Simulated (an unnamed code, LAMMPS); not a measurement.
**What do other settings change for glassy 61P2O5-28SrO-11Al2O3 (mol %) (97 atoms)?**

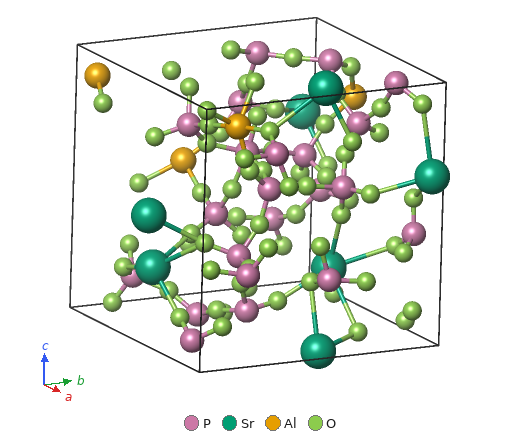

The cell (phosphorus pink, strontium teal, aluminium orange, oxygen green). Bonds to atoms that aren't drawn are left out. Some periodic images of atoms are drawn too.

Density of this cell: 2.78 g/cm³. The cell holds 97 atoms: 22 P, 5 Sr, 4 Al and 66 O. Cell: a = 11.092 Å, b = 11.092 Å, c = 11.092 Å, α = 90.0°, β = 90.0°, γ = 90.0°. 97 atoms (22 P, 5 Sr, 4 Al, 66 O) placed at random at 2.77 g/cm³, melted at 4000 K for 10 ps at fixed volume with the Morse and Coulomb pair potential with partial charges (Pedone, Malavasi, Menziani, Cormack and Segre, J. Phys. Chem. B 110, 11780 (2006)). Quenched from 4000 K to 300 K at 500 K/ps and fixed volume, held 10 ps at zero pressure.

Geometry: as built.

Reference run: Kohn-Sham DFT, PBE, PAW (set soft_2), plane waves (unnamed code), cutoff 420 eV, Γ point, fixed occupations.

- r.m.s. force component: 1.627 eV/Å
- pressure: 2.499 GPa
- gap (highest filled to lowest empty level): 0.9929 eV
- SCF cycles: 11
- time: 59 s on 4 threads of AMD EPYC 7R43, shared host

Variants, in no order:
A. cutoff 350 eV
B. basis.ecutwfc = "450 eV"
C. functional r2SCAN (500 eV)
D. k-mesh 2×2×2

Q: Order the variants from the smallest to the largest r.m.s. change of the forces.

B, D, A, C.

```csv
variant,"Δ force, r.m.s. (meV/Å)",share of r.m.s. force (%)
B. basis.ecutwfc = "450 eV",0.887,0.0545
D. k-mesh 2×2×2,3.65,0.224
A. cutoff 350 eV,7.21,0.443
C. functional r2SCAN (500 eV),246,15.1
```

[Logs are printed without paths, hosts, clocks, repeated set-up lines and the standing remarks that a program may print on its own settings, such as how far it seeks lower states.]

[Hosts, paths, dates, database ids (printed as entryN), source tags and the programs' standing remarks are cut or masked in the printed files.]
